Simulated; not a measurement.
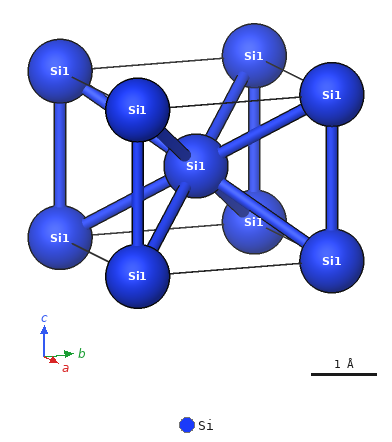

**Figure 1.** The structure as given in the input (ball-and-stick view of the cell 2 times as large as that of the calculation, set on its symmetry axes, seen slightly off an axis; atoms are numbered from 1 in the order of the input). An atom can appear more than once, as a periodic image.

# Si: geometry relaxation (part 1 of 2)

Si (I4/mmm, 1 atom in the cell), computed with DFT LDA, scalar-relativistic, plane waves, PAW, no spin polarisation.

The structure derives from a Materials Project entry. Figures and captions count atoms from 1; the log counts them from 0 in places.

Input
```yaml
crystal:
  lattice:
    - [-1.62691493, 1.62691493, 1.32032985]
    - [1.62691493, -1.62691493, 1.32032985]
    - [1.62691493, 1.62691493, -1.32032985]
  atoms:
    - { symbol: Si, position: [0.0, 0.0, 0.0] }
basis:
  ecutwfc: 420
kpoints:
  mp_grid: { grid: [20, 20, 20] }
hamiltonian:
  xc: lda
scf:
  occupations: { method: gaussian, width: 0.1 }
output:
  forces: true
  stress: true
  eigenvalues: true
relax:
  adjacent_minimum: "off"
  f_tol: 0.005
  max_steps: 80
  cell: { stress_tol: 0.05 }
```

Run on 2 threads of Arm Neoverse V2, 24 GiB of memory available, shared host.

Launch command:
```bash
dft run input.yaml --threads 2 --pin off --max-ram 5120MiB --backend cpu --events-out ev --progress --plain --runs-dir out
```

What the program printed
```
Engine: dft, aarch64-unknown-linux-gnu
Pseudopotentials: kind: paw
Pseudopotential: Si, paw, valence charge 4, recommended cutoff 420 eV (normal), Si.paw
Functional definition: SPW92
  exchange = slater_x
  correlation = pw_c
Crystal: 1 atoms, lattice volume = 13.979 Å³
Basis set: ecut = 420 eV, 273 PW (Γ)
Bands: 6, of which v1, the nominal top of the filled ones, is band 2 counted from 1 (1 counted from 0)
Symmetry: 16 space group operations
Space group: I4/mmm (ITA 139), of the structure as read, at distance tolerance 2.4e-5 Å
k-points: 641 of 8000
Non-local potential: Si, projectors of the file, l = 0: 2, l = 1: 2, l = 2: 2
PAW form: soft (Blöchl's): semilocal exchange-correlation on the pseudo side does not see the compensation charge
PAW frozen core: Si, regenerated for the run's functional, and the local potential with it (the file was generated under x = pbe(κ = 0.804, μ = 0.2195149727645171), c = pbe(β = 0.06672455060314922))
PAW one-centre angular grid: Si, 110 points (default); XC on 64 Gauss nodes
Initial density: superposition of atomic densities (neutral atoms: chi_scale 0, normalization atom), corrected by the library's trained network
Initial wavefunctions: pseudopotential atomic-orbital guess
Functional: x = slater, c = lda
SCF iter   1: F=—  HF=-608.253452 eV  |F-HF|=—  |Δ(HF+E_count)|=         —  Δρ=4.09e-3  dr2=1.82e-3  ethr=1.77e-3  ⟨swp⟩=5.1  Hψ=36414  notcnv=0
preconditioner: auto → none  [metal: Δε(μ)=0.002 eV  Ē_g=13.992 eV  σ=0.100 eV  W_gap=0.01  n_scr=0 (ndim 8)  ℏωp=19.9 eV  f_vac=0.000  D(μ)=0.44/eV (n_scr^D=0)]
SCF iter   2: F=—  HF=-608.252759 eV  |F-HF|=—  |Δ(HF+E_count)|=   6.93e-4  Δρ=1.66e-3  dr2=2.64e-4  ethr=4.56e-5  ⟨swp⟩=1.1  Hψ=9039  notcnv=0
SCF iter   3: F=—  HF=-608.252650 eV  |F-HF|=—  |Δ(HF+E_count)|=   1.09e-4  Δρ=1.46e-4  dr2=9.63e-7  ethr=6.60e-6  ⟨swp⟩=2.0  Hψ=4965  notcnv=0
SCF iter   4: F=—  HF=-608.252651 eV  |F-HF|=—  |Δ(HF+E_count)|=   4.88e-7  Δρ=1.83e-5  dr2=4.28e-8  ethr=2.41e-8  ⟨swp⟩=2.0  Hψ=4972  notcnv=0
iter 5 did not close the SCF: its close was put off for the readings that it lacked (scf_convergence_deferred on its scf_iter line)
SCF iter   5: F=-608.252651 eV  HF=-608.252651 eV  |F-HF|=1.79e-9  |Δ(HF+E_count)|=   1.62e-8  Δρ=5.38e-6  dr2=3.63e-9  ethr=1.07e-9  ⟨swp⟩=1.1  Hψ=3786  notcnv=0
SCF iter   6: F=-608.252651 eV  HF=-608.252651 eV  |F-HF|=7.96e-13  |Δ(HF+E_count)|=   1.46e-9  Δρ=1.36e-7  dr2=2.23e-12  ethr=9.07e-11  ⟨swp⟩=1.7  Hψ=12428  notcnv=0
SCF 1 converged in 6 iterations: F = -608.252651 eV  dr2 = 2.23e-12
  greatest PAW one-centre occupation: 0.678 electrons in one spin orbital (limit 2), on the Si atom at site 0 (counted from 0), in its partial waves of l = 0
relax step   1: F+E_penalty+E_count = -608.25265054 eV  Δ(F+E_penalty+E_count) = +0.000e0 eV  max|allowed force component| = 0.000e0 eV/Å  Δτ_max = 0.0000 Å  P = -0.253 GPa  Ω = 13.979 Å³  (6 SCF iters, dr2 threshold 1.00e-7 eV, accepted)
Crystal: 1 atoms, lattice volume = 13.960 Å³
Initial density: handed on by an earlier stage of this run
Initial wavefunctions: those handed on with the density
iter 1 solved again at ethr=6.13e-8 eV; its pass at ethr=3.10e-3 eV (dr2=2.45e-6 eV) is discarded
SCF iter   1: F=—  HF=-608.252727 eV  |F-HF|=—  |Δ(HF+E_count)|=         —  Δρ=1.34e-4  dr2=2.49e-6  ethr=6.13e-8  ⟨swp⟩=2.1  Hψ=37540  notcnv=0
preconditioner: auto → none  [metal: Δε(μ)=0.006 eV  Ē_g=14.007 eV  σ=0.100 eV  W_gap=0.04  n_scr=0 (ndim 8)  ℏωp=19.9 eV  f_vac=0.000  D(μ)=0.45/eV (n_scr^D=0)]
SCF iter   2: F=—  HF=-608.252726 eV  |F-HF|=—  |Δ(HF+E_count)|=   7.85e-7  Δρ=5.33e-5  dr2=3.78e-7  ethr=6.13e-8  ⟨swp⟩=1.0  Hψ=3846  notcnv=0
SCF iter   3: F=-608.252726 eV  HF=-608.252726 eV  |F-HF|=1.15e-10  |Δ(HF+E_count)|=   1.31e-7  Δρ=4.22e-6  dr2=1.21e-9  ethr=2.50e-9  ⟨swp⟩=4.4  Hψ=12341  notcnv=0
SCF 2 converged in 3 iterations: F = -608.252726 eV  dr2 = 1.21e-9
relax step   2: F+E_penalty+E_count = -608.25272590 eV  Δ(F+E_penalty+E_count) = -7.537e-5 eV  max|allowed force component| = 0.000e0 eV/Å  Δτ_max = 0.0000 Å  P = -0.111 GPa  Ω = 13.960 Å³  energy of the carried Pulay correction = +5.611e-6 eV  (3 SCF iters, dr2 threshold 1.00e-7 eV, accepted)
Crystal: 1 atoms, lattice volume = 13.944 Å³
iter 1 solved again at ethr=5.99e-7 eV; its pass at ethr=3.10e-3 eV (dr2=2.40e-5 eV) is discarded
SCF iter   1: F=—  HF=-608.252871 eV  |F-HF|=—  |Δ(HF+E_count)|=         —  Δρ=4.17e-4  dr2=2.44e-5  ethr=5.99e-7  ⟨swp⟩=2.1  Hψ=37792  notcnv=0
preconditioner: auto → none  [metal: Δε(μ)=0.011 eV  Ē_g=14.019 eV  σ=0.100 eV  W_gap=0.06  n_scr=0 (ndim 8)  ℏωp=19.9 eV  f_vac=0.000  D(μ)=0.47/eV (n_scr^D=0)]
SCF iter   2: F=—  HF=-608.252863 eV  |F-HF|=—  |Δ(HF+E_count)|=   7.59e-6  Δρ=1.60e-4  dr2=3.46e-6  ethr=5.99e-7  ⟨swp⟩=1.0  Hψ=3846  notcnv=0
SCF iter   3: F=-608.252862 eV  HF=-608.252862 eV  |F-HF|=2.28e-9  |Δ(HF+E_count)|=   1.17e-6  Δρ=1.23e-5  dr2=8.73e-9  ethr=2.50e-9  ⟨swp⟩=3.3  Hψ=13564  notcnv=0
SCF 3 converged in 3 iterations: F = -608.252862 eV  dr2 = 8.73e-9
  greatest PAW one-centre occupation: 0.677 electrons in one spin orbital (limit 2), on the Si atom at site 0 (counted from 0), in its partial waves of l = 0
relax step   3: F+E_penalty+E_count = -608.25286183 eV  Δ(F+E_penalty+E_count) = -1.359e-4 eV  max|allowed force component| = 0.000e0 eV/Å  Δτ_max = 0.0000 Å  P = +0.047 GPa  Ω = 13.944 Å³  energy of the carried Pulay correction = +9.270e-6 eV  (3 SCF iters, dr2 threshold 1.00e-7 eV, accepted)
Crystal: 1 atoms, lattice volume = 13.916 Å³
Basis set: ecut = 420 eV, 281 PW (Γ)
iter 1 solved again at ethr=1.11e-4 eV; its pass at ethr=3.10e-3 eV (dr2=4.42e-3 eV) is discarded
SCF iter   1: F=—  HF=-608.245676 eV  |F-HF|=—  |Δ(HF+E_count)|=         —  Δρ=5.73e-3  dr2=4.59e-3  ethr=1.11e-4  ⟨swp⟩=1.0  Hψ=42278  notcnv=0
preconditioner: auto → none  [metal: Δε(μ)=0.034 eV  Ē_g=14.082 eV  σ=0.100 eV  W_gap=0.19  n_scr=0 (ndim 8)  ℏωp=19.9 eV  f_vac=0.000  D(μ)=0.41/eV (n_scr^D=0)]
SCF iter   2: F=—  HF=-608.244144 eV  |F-HF|=—  |Δ(HF+E_count)|=   1.53e-3  Δρ=2.13e-3  dr2=6.08e-4  ethr=1.11e-4  ⟨swp⟩=1.0  Hψ=3846  notcnv=0
SCF iter   3: F=—  HF=-608.243925 eV  |F-HF|=—  |Δ(HF+E_count)|=   2.19e-4  Δρ=1.34e-4  dr2=1.01e-6  ethr=1.52e-5  ⟨swp⟩=1.7  Hψ=4627  notcnv=0
SCF iter   4: F=—  HF=-608.243927 eV  |F-HF|=—  |Δ(HF+E_count)|=   1.23e-6  Δρ=1.24e-5  dr2=9.93e-9  ethr=2.50e-9  ⟨swp⟩=6.2  Hψ=21827  notcnv=0
SCF iter   5: F=-608.243927 eV  HF=-608.243927 eV  |F-HF|=1.32e-11  |Δ(HF+E_count)|=   1.43e-9  Δρ=1.13e-6  dr2=1.01e-10  ethr=2.48e-10  ⟨swp⟩=2.0  Hψ=10894  notcnv=0
SCF 4 converged in 5 iterations: F = -608.243927 eV  dr2 = 1.01e-10
  greatest PAW one-centre occupation: 0.675 electrons in one spin orbital (limit 2), on the Si atom at site 0 (counted from 0), in its partial waves of l = 0
relax step   4: F+E_penalty+E_count = -608.24392651 eV  Δ(F+E_penalty+E_count) = +8.935e-3 eV  max|allowed force component| = 0.000e0 eV/Å  Δτ_max = 0.0000 Å  P = +1.132 GPa  Ω = 13.916 Å³  energy of the carried Pulay correction = +4.364e-6 eV  (5 SCF iters, dr2 threshold 1.00e-7 eV, rejected (line search))
Crystal: 1 atoms, lattice volume = 13.964 Å³
iter 1 solved again at ethr=9.47e-5 eV; its pass at ethr=3.10e-3 eV (dr2=3.79e-3 eV) is discarded
SCF iter   1: F=—  HF=-608.254410 eV  |F-HF|=—  |Δ(HF+E_count)|=         —  Δρ=5.15e-3  dr2=3.70e-3  ethr=9.47e-5  ⟨swp⟩=1.0  Hψ=41994  notcnv=0
preconditioner: auto → none  [metal: Δε(μ)=0.015 eV  Ē_g=14.010 eV  σ=0.100 eV  W_gap=0.08  n_scr=0 (ndim 8)  ℏωp=19.9 eV  f_vac=0.000  D(μ)=0.41/eV (n_scr^D=0)]
SCF iter   2: F=—  HF=-608.253211 eV  |F-HF|=—  |Δ(HF+E_count)|=   1.20e-3  Δρ=1.96e-3  dr2=5.18e-4  ethr=9.24e-5  ⟨swp⟩=1.0  Hψ=3846  notcnv=0
SCF iter   3: F=—  HF=-608.253030 eV  |F-HF|=—  |Δ(HF+E_count)|=   1.81e-4  Δρ=1.24e-4  dr2=8.50e-7  ethr=1.29e-5  ⟨swp⟩=1.6  Hψ=4475  notcnv=0
SCF iter   4: F=—  HF=-608.253031 eV  |F-HF|=—  |Δ(HF+E_count)|=   1.14e-6  Δρ=6.06e-6  dr2=2.40e-9  ethr=2.13e-8  ⟨swp⟩=1.6  Hψ=4503  notcnv=0
SCF iter   5: F=—  HF=-608.253031 eV  |F-HF|=—  |Δ(HF+E_count)|=  4.21e-10  Δρ=6.31e-7  dr2=2.87e-11  ethr=6.01e-11  ⟨swp⟩=2.1  Hψ=4979  notcnv=0
SCF iter   6: F=-608.253031 eV  HF=-608.253031 eV  |F-HF|=2.27e-13  |Δ(HF+E_count)|=  3.30e-12  Δρ=5.04e-8  dr2=1.75e-13  ethr=1.00e-12  ⟨swp⟩=4.7  Hψ=10825  notcnv=0
SCF 5 converged in 6 iterations: F = -608.253031 eV  dr2 = 1.75e-13
relax step   5: F+E_penalty+E_count = -608.25303102 eV  Δ(F+E_penalty+E_count) = -1.692e-4 eV  max|allowed force component| = 0.000e0 eV/Å  Δτ_max = 0.0000 Å  P = -0.030 GPa  Ω = 13.964 Å³  energy of the carried Pulay correction = +1.667e-6 eV  (6 SCF iters, accepted)
Crystal: 1 atoms, lattice volume = 13.969 Å³
iter 1 solved again at ethr=7.46e-7 eV; its pass at ethr=3.10e-3 eV (dr2=2.98e-5 eV) is discarded
SCF iter   1: F=—  HF=-608.252929 eV  |F-HF|=—  |Δ(HF+E_count)|=         —  Δρ=4.65e-4  dr2=3.04e-5  ethr=7.46e-7  ⟨swp⟩=2.1  Hψ=37851  notcnv=0
preconditioner: auto → none  [metal: Δε(μ)=0.013 eV  Ē_g=14.010 eV  σ=0.100 eV  W_gap=0.08  n_scr=0 (ndim 8)  ℏωp=19.9 eV  f_vac=0.000  D(μ)=0.38/eV (n_scr^D=0)]
SCF iter   2: F=—  HF=-608.252919 eV  |F-HF|=—  |Δ(HF+E_count)|=   9.90e-6  Δρ=1.75e-4  dr2=4.14e-6  ethr=7.46e-7  ⟨swp⟩=1.0  Hψ=3846  notcnv=0
SCF iter   3: F=-608.252917 eV  HF=-608.252917 eV  |F-HF|=1.74e-9  |Δ(HF+E_count)|=   1.50e-6  Δρ=1.10e-5  dr2=6.44e-9  ethr=2.21e-9  ⟨swp⟩=3.5  Hψ=14443  notcnv=0
SCF 6 converged in 3 iterations: F = -608.252917 eV  dr2 = 6.44e-9
relax step   6: F+E_penalty+E_count = -608.25291730 eV  Δ(F+E_penalty+E_count) = +1.137e-4 eV  max|allowed force component| = 0.000e0 eV/Å  Δτ_max = 0.0000 Å  P = +0.025 GPa  Ω = 13.969 Å³  energy of the carried Pulay correction = -9.981e-7 eV  (3 SCF iters, dr2 threshold 8.85e-8 eV, rejected (line search))
Crystal: 1 atoms, lattice volume = 13.963 Å³
iter 1 solved again at ethr=4.84e-7 eV; its pass at ethr=3.10e-3 eV (dr2=1.94e-5 eV) is discarded
```

Cost: the LDA cell relaxation behind this took 17 s of wall time on 2 threads of Arm Neoverse V2. The machine was shared with other jobs. The program was a development build.
